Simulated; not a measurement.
## Ti4SiO2: geometry relaxation (part 1 of 2)

Ti4SiO2 (slab, 7 atoms in the cell), computed with DFT PBE, scalar-relativistic, plane waves, PAW, PAW set soft_1, no spin polarisation.

The structure derives from an entry of the Crystallography Open Database. The input holds or restrains some coordinates. Forces given for the steps count only the free coordinates.

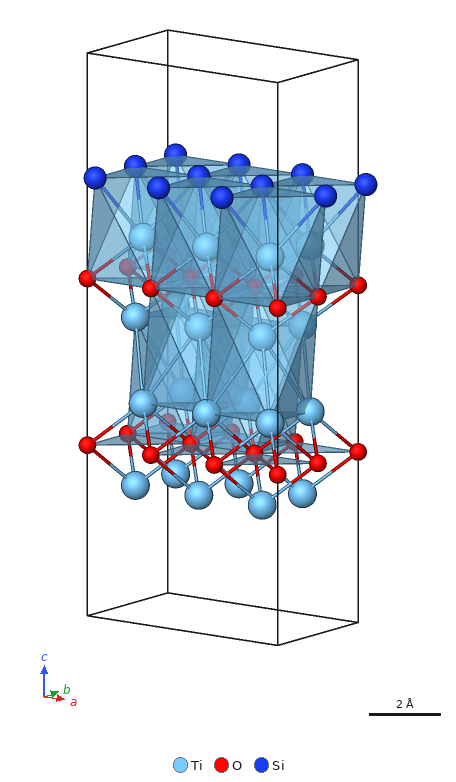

Figure 1. The input geometry (polyhedral view of the 3 × 2 repeat of the cell, with the vacuum cut short, seen slightly off an axis; polyhedra are completed across the faces of the cell). An atom can appear more than once, as a periodic image.

Input file:
```yaml
crystal:
  lattice:
    - [2.9788563654, 0.0, 0.0]
    - [-1.4894281827, 2.5797652867, 0.0]
    - [0.0, 0.0, 22.8294032566]
  atoms:
    - { symbol: Ti, position: [0.3333333333, 0.6666666667, 0.1752126394] }
    - { symbol: O, position: [0.0, 0.0, 0.2312502674] }
    - { symbol: Ti, position: [0.6666666667, 0.3333333333, 0.2872878953] }
    - { symbol: Ti, position: [0.3333333333, 0.6666666667, 0.3868265943] }
    - { symbol: O, position: [0.0, 0.0, 0.4408221883] }
    - { symbol: Ti, position: [0.6666666667, 0.3333333333, 0.4962636618] }
    - { symbol: Si, position: [1.3333333333, 0.6666666667, 0.5763079092] }
basis:
  ecutwfc: 420
kpoints:
  mp_grid: { grid: [9, 9, 1] }
hamiltonian:
  xc: pbe
  pseudopotentials: { kind: paw, paw: { folder: soft_1 } }
scf:
  occupations: { method: gaussian, width: 0.1 }
output:
  forces: true
  eigenvalues: true
relax:
  adjacent_minimum: "off"
  f_tol: 0.025
  max_steps: 16
  constraints: [{ sites: [0, 1, 2, 3, 4, 5] }, { sites: [6], fix: xy }]
efield:
  axis: 3
  dipole_correction: true
  ramp_width: 0.04
```

Run on 2 threads of Arm Neoverse V2, 24 GiB of memory available, shared host.

Run as:
```bash
dft run input.yaml --threads 2 --pin off --max-ram 6144MiB --backend cpu --events-out ev --progress --plain --runs-dir out
```

The program's output:
```
Engine: dft, aarch64-unknown-linux-gnu
Pseudopotentials: kind: paw
Pseudopotential: Ti, paw, valence charge 12, recommended cutoff 420 eV (normal), [file]
Pseudopotential: O, paw, valence charge 6, recommended cutoff 420 eV (normal), [file]
Pseudopotential: Si, paw, valence charge 4, recommended cutoff 420 eV (normal), [file]
Functional definition: PBE
  parameter kappa = 0.804
  parameter beta = 0.06672455060314922
  exchange = pbe_x(kappa = kappa, mu = beta*pi^2/3)
  correlation = pbe_c(beta = beta)
Crystal: 7 atoms, lattice volume = 175.438 Å³
Basis set: ecut = 420 eV, 3341 PW (Γ), exchange–correlation on 40×40×320 points (8 copies of the dense FFT grid, shifted against one another)
Bands: 39, of which v1, the nominal top of the filled ones, is band 32 counted from 1 (31 counted from 0)
Symmetry: 6 space group operations
Space group: P3m1 (ITA 156), of the structure as read, at distance tolerance 5.6e-5 Å
k-points: 12 of 81 (time reversal used)
Non-local potential: Ti, projectors of the file, l = 0: 3, l = 1: 2, l = 2: 3, l = 3: 1
Non-local potential: O, projectors of the file, l = 0: 2, l = 1: 2, l = 2: 1
Non-local potential: Si, projectors of the file, l = 0: 2, l = 1: 2, l = 2: 1
PAW form: soft (Blöchl's): semilocal exchange-correlation on the pseudo side does not see the compensation charge
PAW one-centre angular grid: Ti, 590 points (default); XC on 64 Gauss nodes
PAW one-centre angular grid: O, 110 points (default); XC on 64 Gauss nodes
PAW one-centre angular grid: Si, 110 points (default); XC on 64 Gauss nodes
Initial density: superposition of atomic densities (neutral atoms: chi_scale 0, normalization atom)
Initial wavefunctions: pseudopotential atomic-orbital guess
Functional: x = pbe(κ = 0.804, μ = 0.2195149727645171), c = pbe(β = 0.06672455060314922)
SCF iter   1: F=—  HF=-11777.072236 eV  |F-HF|=—  |Δ(HF+E_count)|=         —  Δρ=8.22e-2  dr2=6.31e1  ethr=3.10e-3  p=-0.000 e·Å  D=-4.28e-7 V/Å  ΔV_dip=0.00 eV  dr2_dipole=5.37e0  V_vac-E_F(+/−)=7.35/7.35 eV  ⟨swp⟩=8.2  Hψ=2340  notcnv=0
efield: sawtooth ramp at fractional position 0.8558 (placed from the atoms, in the widest stretch of the axis that holds none; the zero of the levels goes with the place), width 0.0400; the density the first Hamiltonian is built on has a dipole p = -0.000 e·Å; the dipole correction subtracts the counter field D = -4.28e-7 V/Å, which shifts the + side's vacuum level by +0.00 eV against the − side's; the planar-averaged density in the ramp window peaks in size at 1.3e-6 e/Å³
preconditioner: auto → LDOS  [metal: Δε(μ)=0.007 eV  Ē_g=6.488 eV  σ=0.100 eV  W_gap=0.04  n_scr=16 (ndim 8)  ℏωp=14.8 eV  f_vac=0.427  D(μ)=8.11/eV (n_scr^D=86)  β→1.0]
SCF iter   2: F=—  HF=-11773.504583 eV  |F-HF|=—  |Δ(HF+E_count)|=    3.57e0  Δρ=4.26e-2  dr2=1.71e1  ethr=3.10e-3  p=-0.052 e·Å  D=-5.37e-2 V/Å  ΔV_dip=1.23 eV  dr2_dipole=8.54e0  V_vac-E_F(+/−)=5.35/4.13 eV  ⟨swp⟩=4.8  Hψ=1268  notcnv=0  defer=7
SCF iter   3: F=—  HF=-11773.102104 eV  |F-HF|=—  |Δ(HF+E_count)|=   4.02e-1  Δρ=2.55e-2  dr2=5.16e0  ethr=3.10e-3  p=-0.028 e·Å  D=-2.87e-2 V/Å  ΔV_dip=0.66 eV  dr2_dipole=3.10e0  V_vac-E_F(+/−)=5.65/4.99 eV  ⟨swp⟩=4.5  Hψ=1226  notcnv=0  defer=17
SCF iter   4: F=—  HF=-11772.864827 eV  |F-HF|=—  |Δ(HF+E_count)|=   2.37e-1  Δρ=5.92e-3  dr2=4.30e-1  ethr=3.10e-3  p=-0.028 e·Å  D=-2.85e-2 V/Å  ΔV_dip=0.65 eV  dr2_dipole=2.73e-1  V_vac-E_F(+/−)=5.58/4.93 eV  ⟨swp⟩=2.0  Hψ=775  notcnv=0  defer=18
SCF iter   5: F=—  HF=-11772.846961 eV  |F-HF|=—  |Δ(HF+E_count)|=   1.79e-2  Δρ=2.69e-3  dr2=1.73e-2  ethr=6.71e-4  p=-0.027 e·Å  D=-2.78e-2 V/Å  ΔV_dip=0.63 eV  dr2_dipole=5.07e-6  V_vac-E_F(+/−)=5.47/4.84 eV  ⟨swp⟩=2.0  Hψ=662  notcnv=0  defer=18
SCF iter   6: F=—  HF=-11772.846480 eV  |F-HF|=—  |Δ(HF+E_count)|=   4.82e-4  Δρ=1.38e-3  dr2=9.04e-3  ethr=2.71e-5  p=-0.025 e·Å  D=-2.58e-2 V/Å  ΔV_dip=0.59 eV  dr2_dipole=3.45e-4  V_vac-E_F(+/−)=5.39/4.80 eV  ⟨swp⟩=2.8  Hψ=710  notcnv=0  defer=18
SCF iter   7: F=—  HF=-11772.846653 eV  |F-HF|=—  |Δ(HF+E_count)|=   1.73e-4  Δρ=7.13e-4  dr2=1.99e-3  ethr=1.41e-5  p=-0.024 e·Å  D=-2.47e-2 V/Å  ΔV_dip=0.56 eV  dr2_dipole=4.25e-4  V_vac-E_F(+/−)=5.34/4.77 eV  ⟨swp⟩=2.0  Hψ=596  notcnv=0  defer=18
SCF iter   8: F=—  HF=-11772.846730 eV  |F-HF|=—  |Δ(HF+E_count)|=   7.74e-5  Δρ=3.46e-4  dr2=7.37e-4  ethr=3.11e-6  p=-0.023 e·Å  D=-2.41e-2 V/Å  ΔV_dip=0.55 eV  dr2_dipole=3.46e-4  V_vac-E_F(+/−)=5.30/4.75 eV  ⟨swp⟩=2.2  Hψ=584  notcnv=0  defer=18
SCF iter   9: F=—  HF=-11772.846746 eV  |F-HF|=—  |Δ(HF+E_count)|=   1.59e-5  Δρ=1.50e-4  dr2=5.94e-5  ethr=1.15e-6  p=-0.023 e·Å  D=-2.39e-2 V/Å  ΔV_dip=0.55 eV  dr2_dipole=1.26e-6  V_vac-E_F(+/−)=5.28/4.73 eV  ⟨swp⟩=2.1  Hψ=586  notcnv=0  defer=18
SCF iter  10: F=-11772.846749 eV  HF=-11772.846748 eV  |F-HF|=9.30e-7  |Δ(HF+E_count)|=   1.88e-6  Δρ=4.03e-5  dr2=3.81e-6  ethr=2.44e-8  p=-0.023 e·Å  D=-2.39e-2 V/Å  ΔV_dip=0.54 eV  dr2_dipole=2.95e-7  V_vac-E_F(+/−)=5.28/4.73 eV  ⟨swp⟩=17.3  Hψ=2568  notcnv=0
SCF 1 converged in 10 iterations: F = -11772.846749 eV  dr2 = 3.81e-6
  greatest PAW one-centre occupation: 0.999 electrons in one spin orbital (limit 2), on the Ti atom at site 2 (counted from 0), in its partial waves of l = 0
relax step   1: F+E_penalty+E_count = -11772.84674877 eV  Δ(F+E_penalty+E_count) = +0.000e0 eV  max|allowed force component| = 1.936e0 eV/Å  Δτ_max = 0.0000 Å  (10 SCF iters, dr2 threshold 1.56e-5 eV, accepted)
Initial density: handed on by an earlier stage of this run
Initial wavefunctions: those handed on with the density
iter 1 solved again at ethr=2.10e-3 eV; its pass at ethr=3.10e-3 eV (dr2=1.35e0 eV) is discarded
SCF iter   1: F=—  HF=-11773.101670 eV  |F-HF|=—  |Δ(HF+E_count)|=         —  Δρ=7.95e-3  dr2=1.12e0  ethr=2.10e-3  p=-0.023 e·Å  D=-2.39e-2 V/Å  ΔV_dip=0.54 eV  dr2_dipole=2.26e-1  V_vac-E_F(+/−)=5.24/4.70 eV  ⟨swp⟩=1.2  Hψ=1543  notcnv=0  defer=13
efield: sawtooth ramp at fractional position 0.8558 (handed on by an earlier solve), width 0.0400; the density the first Hamiltonian is built on has a dipole p = -0.023 e·Å; the dipole correction subtracts the counter field D = -2.39e-2 V/Å, which shifts the + side's vacuum level by +0.54 eV against the − side's; the planar-averaged density in the ramp window peaks in size at 4.7e-6 e/Å³
preconditioner: auto → LDOS  [metal: Δε(μ)=0.003 eV  Ē_g=5.374 eV  σ=0.100 eV  W_gap=0.01  n_scr=16 (ndim 8)  ℏωp=14.8 eV  f_vac=0.429  D(μ)=8.71/eV (n_scr^D=98)  β→1.0]
SCF iter   2: F=—  HF=-11773.073776 eV  |F-HF|=—  |Δ(HF+E_count)|=   2.79e-2  Δρ=4.42e-3  dr2=1.41e-1  ethr=1.76e-3  p=-0.024 e·Å  D=-2.47e-2 V/Å  ΔV_dip=0.56 eV  dr2_dipole=4.09e-3  V_vac-E_F(+/−)=5.29/4.73 eV  ⟨swp⟩=1.7  Hψ=469  notcnv=0  defer=14
SCF iter   3: F=—  HF=-11773.067843 eV  |F-HF|=—  |Δ(HF+E_count)|=   5.93e-3  Δρ=1.93e-3  dr2=3.17e-2  ethr=2.20e-4  p=-0.027 e·Å  D=-2.78e-2 V/Å  ΔV_dip=0.63 eV  dr2_dipole=6.37e-3  V_vac-E_F(+/−)=5.35/4.71 eV  ⟨swp⟩=2.2  Hψ=656  notcnv=0  defer=14
SCF iter   4: F=—  HF=-11773.064929 eV  |F-HF|=—  |Δ(HF+E_count)|=   2.91e-3  Δρ=1.16e-3  dr2=8.12e-3  ethr=4.96e-5  p=-0.028 e·Å  D=-2.92e-2 V/Å  ΔV_dip=0.67 eV  dr2_dipole=1.61e-3  V_vac-E_F(+/−)=5.38/4.72 eV  ⟨swp⟩=2.7  Hψ=866  notcnv=0  defer=15
SCF iter   5: F=—  HF=-11773.064424 eV  |F-HF|=—  |Δ(HF+E_count)|=   5.05e-4  Δρ=1.26e-4  dr2=9.79e-5  ethr=1.27e-5  p=-0.029 e·Å  D=-3.01e-2 V/Å  ΔV_dip=0.69 eV  dr2_dipole=5.63e-5  V_vac-E_F(+/−)=5.40/4.71 eV  ⟨swp⟩=2.2  Hψ=585  notcnv=0  defer=15
SCF iter   6: F=-11773.064417 eV  HF=-11773.064421 eV  |F-HF|=4.54e-6  |Δ(HF+E_count)|=   2.86e-6  Δρ=4.30e-5  dr2=7.11e-6  ethr=1.53e-7  p=-0.030 e·Å  D=-3.06e-2 V/Å  ΔV_dip=0.70 eV  dr2_dipole=2.26e-6  V_vac-E_F(+/−)=5.41/4.71 eV  ⟨swp⟩=15.6  Hψ=2436  notcnv=0
SCF 2 converged in 6 iterations: F = -11773.064417 eV  dr2 = 7.11e-6
relax step   2: F+E_penalty+E_count = -11773.06441683 eV  Δ(F+E_penalty+E_count) = -2.177e-1 eV  max|allowed force component| = 4.023e-1 eV/Å  Δτ_max = 0.1960 Å  (6 SCF iters, dr2 threshold 1.00e-4 eV, accepted)
SCF iter   1: F=—  HF=-11773.082909 eV  |F-HF|=—  |Δ(HF+E_count)|=         —  Δρ=3.40e-3  dr2=3.55e-1  ethr=2.50e-3  p=-0.030 e·Å  D=-3.06e-2 V/Å  ΔV_dip=0.70 eV  dr2_dipole=1.95e-1  V_vac-E_F(+/−)=5.39/4.69 eV  ⟨swp⟩=2.2  Hψ=787  notcnv=0  defer=14
efield: sawtooth ramp at fractional position 0.8558 (handed on by an earlier solve), width 0.0400; the density the first Hamiltonian is built on has a dipole p = -0.030 e·Å; the dipole correction subtracts the counter field D = -3.06e-2 V/Å, which shifts the + side's vacuum level by +0.70 eV against the − side's; the planar-averaged density in the ramp window peaks in size at 4.1e-6 e/Å³
preconditioner: auto → LDOS  [metal: Δε(μ)=0.016 eV  Ē_g=5.350 eV  σ=0.100 eV  W_gap=0.09  n_scr=16 (ndim 8)  ℏωp=14.8 eV  f_vac=0.426  D(μ)=9.20/eV (n_scr^D=100)  β→1.0]
SCF iter   2: F=—  HF=-11773.079826 eV  |F-HF|=—  |Δ(HF+E_count)|=   3.08e-3  Δρ=1.50e-3  dr2=1.57e-2  ethr=5.54e-4  p=-0.029 e·Å  D=-2.95e-2 V/Å  ΔV_dip=0.67 eV  dr2_dipole=1.72e-4  V_vac-E_F(+/−)=5.39/4.71 eV  ⟨swp⟩=1.0  Hψ=564  notcnv=0  defer=16
SCF iter   3: F=—  HF=-11773.078824 eV  |F-HF|=—  |Δ(HF+E_count)|=   1.00e-3  Δρ=6.21e-4  dr2=3.41e-3  ethr=2.45e-5  p=-0.029 e·Å  D=-3.02e-2 V/Å  ΔV_dip=0.69 eV  dr2_dipole=6.78e-4  V_vac-E_F(+/−)=5.40/4.71 eV  ⟨swp⟩=2.5  Hψ=623  notcnv=0  defer=16
SCF iter   4: F=—  HF=-11773.078522 eV  |F-HF|=—  |Δ(HF+E_count)|=   3.02e-4  Δρ=4.09e-4  dr2=1.16e-3  ethr=5.33e-6  p=-0.030 e·Å  D=-3.07e-2 V/Å  ΔV_dip=0.70 eV  dr2_dipole=1.30e-4  V_vac-E_F(+/−)=5.41/4.71 eV  ⟨swp⟩=2.2  Hψ=755  notcnv=0  defer=16
SCF iter   5: F=—  HF=-11773.078472 eV  |F-HF|=—  |Δ(HF+E_count)|=   4.94e-5  Δρ=4.79e-5  dr2=2.16e-5  ethr=1.81e-6  p=-0.030 e·Å  D=-3.11e-2 V/Å  ΔV_dip=0.71 eV  dr2_dipole=3.20e-6  V_vac-E_F(+/−)=5.42/4.71 eV  ⟨swp⟩=1.9  Hψ=535  notcnv=0  defer=16
SCF iter   6: F=-11773.078468 eV  HF=-11773.078470 eV  |F-HF|=2.17e-6  |Δ(HF+E_count)|=   2.14e-6  Δρ=1.92e-5  dr2=2.57e-6  ethr=1.58e-8  p=-0.030 e·Å  D=-3.13e-2 V/Å  ΔV_dip=0.71 eV  dr2_dipole=3.51e-7  V_vac-E_F(+/−)=5.42/4.71 eV  ⟨swp⟩=15.5  Hψ=2448  notcnv=0
SCF 3 converged in 6 iterations: F = -11773.078468 eV  dr2 = 2.57e-6
relax step   3: F+E_penalty+E_count = -11773.07846807 eV  Δ(F+E_penalty+E_count) = -1.405e-2 eV  max|allowed force component| = 9.371e-3 eV/Å  Δτ_max = 0.0740 Å  (6 SCF iters, dr2 threshold 1.01e-5 eV, accepted)
iter 1 solved again at ethr=4.34e-9 eV; its pass at ethr=3.10e-3 eV (dr2=2.78e-6 eV) is discarded
SCF iter   1: F=—  HF=-11773.078472 eV  |F-HF|=—  |Δ(HF+E_count)|=         —  Δρ=1.97e-5  dr2=2.78e-6  ethr=4.34e-9  p=-0.030 e·Å  D=-3.13e-2 V/Å  ΔV_dip=0.71 eV  dr2_dipole=3.27e-7  V_vac-E_F(+/−)=5.42/4.71 eV  ⟨swp⟩=1.0  Hψ=1224  notcnv=0
efield: sawtooth ramp at fractional position 0.8558 (handed on by an earlier solve), width 0.0400; the density the first Hamiltonian is built on has a dipole p = -0.030 e·Å; the dipole correction subtracts the counter field D = -3.13e-2 V/Å, which shifts the + side's vacuum level by +0.71 eV against the − side's; the planar-averaged density in the ramp window peaks in size at 4.3e-6 e/Å³
preconditioner: auto → LDOS  [metal: Δε(μ)=0.008 eV  Ē_g=5.336 eV  σ=0.100 eV  W_gap=0.04  n_scr=16 (ndim 8)  ℏωp=14.8 eV  f_vac=0.427  D(μ)=9.18/eV (n_scr^D=100)  β→1.0]
SCF iter   2: F=—  HF=-11773.078471 eV  |F-HF|=—  |Δ(HF+E_count)|=   1.78e-6  Δρ=7.80e-6  dr2=2.28e-7  ethr=4.34e-9  p=-0.030 e·Å  D=-3.14e-2 V/Å  ΔV_dip=0.72 eV  dr2_dipole=2.45e-9  V_vac-E_F(+/−)=5.42/4.71 eV  ⟨swp⟩=2.1  Hψ=550  notcnv=0
SCF iter   3: F=—  HF=-11773.078471 eV  |F-HF|=—  |Δ(HF+E_count)|=   4.99e-8  Δρ=8.03e-6  dr2=2.56e-7  ethr=1.56e-10  p=-0.030 e·Å  D=-3.14e-2 V/Å  ΔV_dip=0.72 eV  dr2_dipole=3.35e-9  V_vac-E_F(+/−)=5.43/4.71 eV  ⟨swp⟩=7.0  Hψ=2021  notcnv=0
SCF iter   4: F=-11773.078471 eV  HF=-11773.078471 eV  |F-HF|=1.73e-8  |Δ(HF+E_count)|=   1.30e-8  Δρ=1.55e-6  dr2=1.70e-8  ethr=1.56e-10  p=-0.030 e·Å  D=-3.14e-2 V/Å  ΔV_dip=0.72 eV  dr2_dipole=1.90e-9  V_vac-E_F(+/−)=5.43/4.71 eV  ⟨swp⟩=3.9  Hψ=1858  notcnv=0
SCF 4 converged in 4 iterations: F = -11773.078471 eV  dr2 = 1.70e-8
relax step   4: F+E_penalty+E_count = -11773.07847059 eV  Δ(F+E_penalty+E_count) = -2.520e-6 eV  max|allowed force component| = 9.550e-3 eV/Å  Δτ_max = 0.0000 Å  (4 SCF iters, accepted)
```

The PBE relaxation behind this (7 atoms in its input) took 18 s of wall time on 2 threads of Arm Neoverse V2. The machine was shared, and the program was a development build.
